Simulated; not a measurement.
# CH3Cl3SSn: single-point calculation

CH3Cl3SSn, computed with UKS wB97X-V/STO-3G.

Some settings of this run were made unusual or wrong on purpose. The geometry comes from this level: PBE0-D4/def2-TZVP.

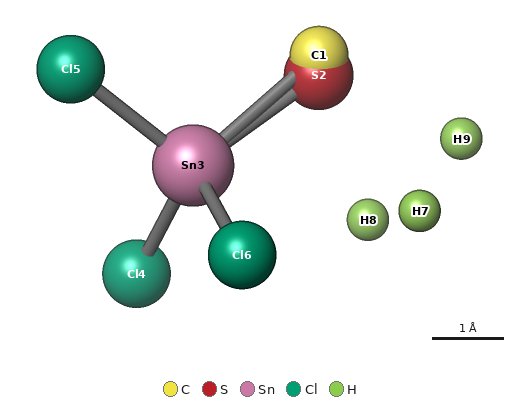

Figure 1. The structure as given in the input (ball-and-stick view, seen at a tilt; atoms are numbered from 1 in the order of the input). Sticks mark near contacts.

**Input**
```yaml
crystal:
  periodic: [false, false, false]
  atoms:
    - {symbol: C, position_ang: [1.641451, -0.621547, -0.193898]}
    - {symbol: S, position_ang: [1.341451, -0.671547, -0.193898]}
    - {symbol: Sn, position_ang: [0.138555, 1.268107, -0.780526]}
    - {symbol: Cl, position_ang: [-1.814687, 0.745988, -1.895177]}
    - {symbol: Cl, position_ang: [1.408227, 2.642840, -2.111445]}
    - {symbol: Cl, position_ang: [-0.527938, 2.447360, 1.089046]}
    - {symbol: H, position_ang: [-0.200342, -0.876940, 1.682805]}
    - {symbol: H, position_ang: [-0.825328, -1.707028, 0.223014]}
    - {symbol: H, position_ang: [0.508263, -2.414582, 1.154144]}
basis:
  gaussian: {orbitals: STO-3G}
magnetization: {spin_polarized: true, initial_magnetization: 0}
hamiltonian: {xc: {name: wB97X-V}}
```

Launch command:
```bash
dft run in.yaml --threads 4 --pin off --events-out ev --progress --plain --max-ram 11315MiB
```

**Log**
```
Functional definition: wB97X-V
  name "wB97X-V"
  cite "Mardirossian & Head-Gordon, Phys. Chem. Chem. Phys. 16, 9904 (2014) doi:10.1039/C3CP54374A"
  cite "Becke, J. Chem. Phys. 107, 8554 (1997) doi:10.1063/1.475007"
  cite "Vydrov & Van Voorhis, J. Chem. Phys. 133, 244103 (2010) doi:10.1063/1.3521275"
  parameter omega = 0.3/bohr
  parameter cx = 0.167
  parameter cx1 = 0.603
  parameter cx2 = 1.194
  parameter css0 = 0.556
  parameter css1 = -0.257
  parameter cos0 = 1.219
  parameter cos1 = -1.850
  parameter b = 6.0
  parameter c = 0.01
  exchange = spin_sum(e_x_unif_sr(omega)*poly(b97_u_x, 1 - cx, cx1, cx2)) + cx*exact_x_sr(omega) + exact_x_lr(omega)
  correlation = spin_sum(e_c_pw_same_spin*poly(b97_u_same, css0, css1))
      + integral(e_c_pw_opposite_spin*poly(b97_u_opposite, cos0, cos1)) + vv10(b, c)
854 factors; integrals over basis functions are off by at most 3.8e-5 eV
230 factors; integrals over basis functions are off by at most 1.4e-6 eV
mean field evaluation 1: about -210118.7728 eV, gradient 2.7e1 eV
mean field evaluation 2: about -210120.8619 eV, gradient 2.3e1 eV
mean field evaluation 4: about -210126.6369 eV, gradient 8.4e-1 eV
mean field evaluation 8: about -210126.6501 eV, gradient 9.5e-2 eV
mean field evaluation 16: about -210126.6508 eV, gradient 2.2e-4 eV
mean field evaluation 32: about -210128.4787 eV, gradient 2.6e-5 eV
mean field evaluation 64: about -210128.4642 eV, gradient 5.1e-1 eV
a density is far from that of the atoms, so the factors are made again for it
888 factors; integrals over basis functions are off by at most 3.5e-5 eV
230 factors; integrals over basis functions are off by at most 1.4e-6 eV
mean field -210128.47883029 eV, -7722.0791668147 hartree, gradient 1.9e-5 eV, S^2 1.523823; 0 other end points of the search recorded, 0 dependent functions left out
reference -210128.47882980 eV, -7722.0791667967 hartree; 63, 63 occupied and 8, 8 virtual orbitals, 888 factors
Total energy: -210128.47882980 eV, -7722.0791667967 hartree
```

**What the run reported**

```tsv
quantity	value
outcome	converged
total energy	−210128.4788 eV
⟨S²⟩	1.524
SCF solution under orbital rotations	stable
hardware	4 threads of Arm Neoverse V2, 23 GiB of memory available, shared host
wall time	38 s (CPU time 2.4 min)
peak memory	0.64 GiB
```

**Diagnosis**

A setting was made wrong on purpose: two atoms are placed far too close. The program still converged, but the numbers can't be taken as results for the intended system. ⟨S²⟩ is 1.52 against 0.00 for a pure state: the solution is spin-contaminated.
